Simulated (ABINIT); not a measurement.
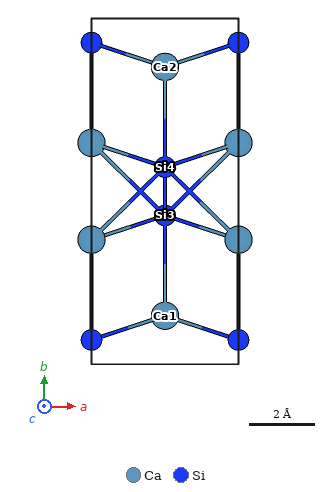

*The structure as given in the input (ball-and-stick view of the cell 2 times as large as that of the calculation, set on its symmetry axes, along the c axis; atoms are numbered from 1 in the order of the input). An atom can appear more than once, as a periodic image.*

## Positron calculation, with input and output: CaSi (part 1 of 2)

The run: positron calculation of CaSi (Cmcm, 4 atoms in the cell). Method and program: Kohn-Sham DFT of a periodic cell, PBEsol, JTH PAW PBE v2.0, no spin polarisation (ABINIT 10.8.3).

The structure derives from an entry of the Crystallography Open Database.

The input:
```
ndtset 2

pp_dirpath "./"
pseudos "Ca.GGA_PBE-JTH.xml, Si.GGA_PBE-JTH.xml"

acell 5.8651539835 5.8651539835 3.91 Angstrom
rprim
     0.3912940745    -0.9202656938     0.0000000000
     0.3912940745     0.9202656938     0.0000000000
     0.0000000000     0.0000000000     1.0000000000
ntypat 2
znucl 20 14
natom 4
typat 1 1 2 2
chkprim 0
chksymtnons 0
tolsym 1.0e-6
xred
   0.3600000000   0.6400000000            1/4
   0.6400000000   0.3600000000            3/4
   0.0700000000   0.9300000000            1/4
   0.9300000000   0.0700000000            3/4

ecut 14.0
pawecutdg 28.0

ixc -116133

nstep 80

iomode 3
prteig 0
prtebands 0
prtwf 0

kptopt1 1
ngkpt1 4 4 5
nshiftk1 1
shiftk1 0.0 0.0 0.0
nband1 18
occopt1 3
tsmear1 0.00183747
tolvrs1 1.0e-10
prtden1 1

positron2 1
ixcpositron2 11
getden2 1
kptopt2 0
nkpt2 1
kpt2 0.0 0.0 0.0
nband2 1
occopt2 2
occ2 1.0
posocc2 1.0
toldfe2 1.0e-7
nline2 10
nnsclo2 2
optforces2 0
optstress2 0
prtden2 0
```

Machine: 1 thread of Arm Neoverse V1, 112 GiB of memory available, shared host.

Run as:
```bash
abinit run.abi > log 2>&1
```

What the program printed:
```
.Version 10.8.3 of ABINIT
 DATASET    1 : space group Cm c m (# 63); Bravais oC (1-face-center ortho.)
================================================================================
 Values of the parameters that define the memory need for DATASET  1.
     intxc =       0    ionmov =       0      iscf =      17    lmnmax =      18
     lnmax =       6     mgfft =      40  mpssoang =       3    mqgrid =    3001
     natom =       4  nloc_mem =       2    nspden =       1   nspinor =       1
    nsppol =       1      nsym =       8    n1xccc =       1    ntypat =       2
    occopt =       3   xclevel =       2
       mpw =        1643          nfft =       43200          nkpt =          21
 PAW method is used; the additional fine FFT grid is defined by:
   mgfftf=        54    nfftf =    104976
================================================================================
================================================================================

 DATASET    2 : space group Cm c m (# 63); Bravais oC (1-face-center ortho.)
================================================================================
 Values of the parameters that define the memory need for DATASET  2.
     intxc =       0    ionmov =       0      iscf =      17    lmnmax =      18
     lnmax =       6     mgfft =      40  mpssoang =       3    mqgrid =    3001
     natom =       4  nloc_mem =       2    nspden =       1   nspinor =       1
    nsppol =       1      nsym =       8    n1xccc =       1    ntypat =       2
    occopt =       2   xclevel =       2
       mpw =         828          nfft =       43200          nkpt =           1
 PAW method is used; the additional fine FFT grid is defined by:
   mgfftf=        54    nfftf =    104976
================================================================================
================================================================================

--------------------------------------------------------------------------------
------------- Echo of variables that govern the present computation ------------
--------------------------------------------------------------------------------
 -outvars: echo values of preprocessed input variables --------
            acell      1.1083534715E+01  1.1083534715E+01  7.3888291523E+00 Bohr
              amu      4.00780000E+01  2.80855000E+01
          chkprim           0
      chksymtnons           0
             ecut      1.40000000E+01 Hartree
           getden1          0
           getden2          1
              ixc     -116133
      ixcpositron1          1
      ixcpositron2         11
           jdtset        1    2
           kptopt1          1
           kptopt2          0
         kptrlatt        4    0    0      0    4    0      0    0    5
          kptrlen1     3.46953717E+01
          kptrlen2     3.00000000E+01
            natom           4
            nband1         18
            nband2          1
           ndtset           2
            ngfft          40      40      27
          ngfftdg          54      54      36
             nkpt1         21
             nkpt2          1
            nline1          4
            nline2         10
           nnsclo1          0
           nnsclo2          2
            nstep          80
             nsym           8
           ntypat           2
           occopt1          3
           occopt2          2
        optforces1          2
        optforces2          0
        optstress1          1
        optstress2          0
        pawecutdg      2.80000000E+01 Hartree
         positron1          0
         positron2          1
           prtden1          1
           prtden2          0
        prtebands           0
           prteig           0
            prtwf           0
            rprim      3.9129407450E-01 -9.2026569380E-01  0.0000000000E+00
                       3.9129407450E-01  9.2026569380E-01  0.0000000000E+00
                       0.0000000000E+00  0.0000000000E+00  1.0000000000E+00
           shiftk1     0.00000000E+00  0.00000000E+00  0.00000000E+00
           shiftk2     5.00000000E-01  5.00000000E-01  5.00000000E-01
          spgroup          63
           toldfe1     0.00000000E+00 Hartree
           toldfe2     1.00000000E-07 Hartree
           tolsym      1.00000000E-06
           tolvrs1     1.00000000E-10
           tolvrs2     0.00000000E+00
           tsmear1     1.83747000E-03 Hartree
           tsmear2     1.00000000E-02 Hartree
            typat      1  1  2  2
           useylm           1
           xangst      2.2949999998E+00  1.5113000000E+00  9.7750000000E-01
                       2.2949999998E+00 -1.5113000000E+00  2.9325000000E+00
                       2.2949999998E+00  4.6418499999E+00  9.7750000000E-01
                       2.2949999998E+00 -4.6418499999E+00  2.9325000000E+00
            xcart      4.3369214585E+00  2.8559430940E+00  1.8472072881E+00
                       4.3369214585E+00 -2.8559430940E+00  5.5416218642E+00
                       4.3369214585E+00  8.7718252173E+00  1.8472072881E+00
                       4.3369214585E+00 -8.7718252173E+00  5.5416218642E+00
             xred      3.6000000000E-01  6.4000000000E-01  2.5000000000E-01
                       6.4000000000E-01  3.6000000000E-01  7.5000000000E-01
                       7.0000000000E-02  9.3000000000E-01  2.5000000000E-01
                       9.3000000000E-01  7.0000000000E-02  7.5000000000E-01
            znucl       20.00000   14.00000

================================================================================

 chkinp: Checking input parameters for consistency, jdtset=   1.

 chkinp: Checking input parameters for consistency, jdtset=   2.

================================================================================
== DATASET  1 ==================================================================

--- !DatasetInfo
iteration_state: {dtset: 1, }
dimensions: {natom: 4, nkpt: 21, mband: 18, nsppol: 1, nspinor: 1, nspden: 1, mpw: 1643, }
cutoff_energies: {ecut:  14.0, pawecutdg:  28.0, }
electrons: {nelect:   2.80000000E+01, charge:   0.00000000E+00, occopt:   3.00000000E+00, tsmear:   1.83747000E-03, }
meta: {optdriver: 0, ionmov: 0, optcell: 0, iscf: 17, paral_kgb: 0, }
...

 Real(R)+Recip(G) space primitive vectors, cartesian coordinates (Bohr,Bohr^-1):
 R(1)=  4.3369215-10.1997968  0.0000000  G(1)=  0.1152892 -0.0490206  0.0000000
 R(2)=  4.3369215 10.1997968  0.0000000  G(2)=  0.1152892  0.0490206  0.0000000
 R(3)=  0.0000000  0.0000000  7.3888292  G(3)=  0.0000000  0.0000000  0.1353394
 Unit cell volume ucvol=  6.5370032E+02 bohr^3
 Angles (23,13,12)=  9.00000000E+01  9.00000000E+01  1.33929911E+02 degrees

 Coarse grid specifications (used for wave-functions):

 getcut: wavevector=  0.0000  0.0000  0.0000  ngfft=  40  40  27
         ecut(hartree)=     14.000   => boxcut(ratio)=   2.08914

 Fine grid specifications (used for densities):

 getcut: wavevector=  0.0000  0.0000  0.0000  ngfft=  54  54  36
         ecut(hartree)=     28.000   => boxcut(ratio)=   2.04542

--- Pseudopotential description ------------------------------------------------
- pspini: atom type   1  psp file is ./Ca.GGA_PBE-JTH.xml
 Pseudopotential format is: paw10
 basis_size (lnmax)=  6 (lmn_size= 18), orbitals=   0   0   1   1   2   2
 Spheres core radius: rc_sph= 1.91415326
 Shapefunction is SIN type: shapef(r)=[sin(pi*r/rshp)/(pi*r/rshp)]**2
 Radius for shape functions =  1.70813664
 Compensation charge density is not taken into account in XC energy/potential

- pspini: atom type   2  psp file is ./Si.GGA_PBE-JTH.xml
 Pseudopotential format is: paw10
 basis_size (lnmax)=  4 (lmn_size=  8), orbitals=   0   0   1   1
 Spheres core radius: rc_sph= 1.90944987
 Shapefunction is BESSEL type: shapef(r,l)=aa(1,l)*jl(q(1,l)*r)+aa(2,l)*jl(q(2,l)*r)
 Radius for shape functions =  1.60149249
 Compensation charge density is not taken into account in XC energy/potential

   1.17359376E+03                                ecore*ucvol(ha*bohr**3)
--------------------------------------------------------------------------------

================================================================================

--- !BeginCycle
iteration_state: {dtset: 1, }
solver: {iscf: 17, nstep: 80, nline: 4, wfoptalg: 10, }
tolerances: {tolvrs: 1.00E-10, }
...

     iter   Etot(hartree)      deltaE(h)  residm     nres2
 ETOT  1  -81.912427986684    -8.191E+01 2.663E-01 1.597E+00
 ETOT  2  -82.025709438079    -1.133E-01 3.516E-02 3.771E-01
 ETOT  3  -82.024478030357     1.231E-03 7.752E-03 8.182E-02
 ETOT  4  -82.024263460464     2.146E-04 2.208E-03 5.574E-03
 ETOT  5  -82.024323943289    -6.048E-05 2.409E-03 3.265E-04
 ETOT  6  -82.024340033799    -1.609E-05 6.652E-04 5.574E-05
 ETOT  7  -82.024345417656    -5.384E-06 5.875E-04 2.076E-05
 ETOT  8  -82.024347018100    -1.600E-06 5.489E-04 1.074E-06
 ETOT  9  -82.024347552145    -5.340E-07 4.363E-04 1.393E-07
 ETOT 10  -82.024347723798    -1.717E-07 4.485E-04 1.209E-07
 ETOT 11  -82.024347777927    -5.413E-08 3.373E-04 7.308E-09
 ETOT 12  -82.024347796279    -1.835E-08 3.288E-04 7.116E-09
 ETOT 13  -82.024347802139    -5.861E-09 2.354E-04 8.290E-10
 ETOT 14  -82.024347804109    -1.970E-09 2.203E-04 9.599E-10
 ETOT 15  -82.024347804758    -6.488E-10 1.507E-04 1.514E-10
 ETOT 16  -82.024347804967    -2.089E-10 1.367E-04 2.278E-10
 ETOT 17  -82.024347805038    -7.098E-11 9.002E-05 6.074E-11

 At SCF step   17       nres2   =  6.07E-11 < tolvrs=  1.00E-10 =>converged.

 Cartesian components of stress tensor (hartree/bohr^3)
  sigma(1 1)=  1.26116850E-04  sigma(3 2)=  0.00000000E+00
  sigma(2 2)=  1.04040569E-04  sigma(3 1)=  0.00000000E+00
  sigma(3 3)=  1.00440774E-04  sigma(2 1)=  0.00000000E+00

--- !ResultsGS
iteration_state: {dtset: 1, }
comment   : Summary of ground state results
lattice_vectors:
- [  4.3369215, -10.1997968,   0.0000000, ]
- [  4.3369215,  10.1997968,   0.0000000, ]
- [  0.0000000,   0.0000000,   7.3888292, ]
lattice_lengths: [  11.08353,   11.08353,    7.38883, ]
lattice_angles: [ 90.000,  90.000, 133.930, ] # degrees, (23, 13, 12)
lattice_volume:   6.5370032E+02
convergence: {deltae: -7.098E-11, res2:  6.074E-11, residm:  9.002E-05, diffor: null, }
etotal    :  -8.20243478E+01
entropy   :   0.00000000E+00
fermie    :   2.04882990E-01
cartesian_stress_tensor: # hartree/bohr^3
- [  1.26116850E-04,   0.00000000E+00,   0.00000000E+00, ]
- [  0.00000000E+00,   1.04040569E-04,   0.00000000E+00, ]
- [  0.00000000E+00,   0.00000000E+00,   1.00440774E-04, ]
pressure_GPa:  -3.2422E+00
xred      :
- [  3.6000E-01,   6.4000E-01,   2.5000E-01, Ca]
- [  6.4000E-01,   3.6000E-01,   7.5000E-01, Ca]
- [  7.0000E-02,   9.3000E-01,   2.5000E-01, Si]
- [  9.3000E-01,   7.0000E-02,   7.5000E-01, Si]
cartesian_forces: # hartree/bohr
- [ -9.27152431E-20,  -2.11443588E-03,  -0.00000000E+00, ]
- [  1.26406513E-19,   2.11443588E-03,  -0.00000000E+00, ]
- [ -3.88483544E-19,   4.86442458E-03,  -0.00000000E+00, ]
- [  3.54792275E-19,  -4.86442458E-03,  -0.00000000E+00, ]
force_length_stats: {min:   2.11443588E-03, max:   4.86442458E-03, mean:   3.48943023E-03, }
...

 Integrated electronic density in atomic spheres:
 ------------------------------------------------
 Atom  Sphere_radius  Integrated_density
    1        1.91415          7.43396145
    2        1.91415          7.43396145
    3        1.90945          1.48104091
    4        1.90945          1.48104091

================================================================================

 ----iterations are completed or convergence reached----

 Mean square residual over all n,k,spin=   36.265E-08; max=  90.022E-06
 reduced coordinates (array xred) for    4 atoms
       0.360000000000      0.640000000000      0.250000000000
       0.640000000000      0.360000000000      0.750000000000
       0.070000000000      0.930000000000      0.250000000000
       0.930000000000      0.070000000000      0.750000000000
 rms dE/dt=  3.1235E-02; max dE/dt=  4.9616E-02; dE/dt below (all hartree)
    1      -0.021566816286      0.021566816286      0.000000000000
    2       0.021566816286     -0.021566816286      0.000000000000
    3       0.049616142087     -0.049616142087      0.000000000000
    4      -0.049616142087      0.049616142087      0.000000000000
```
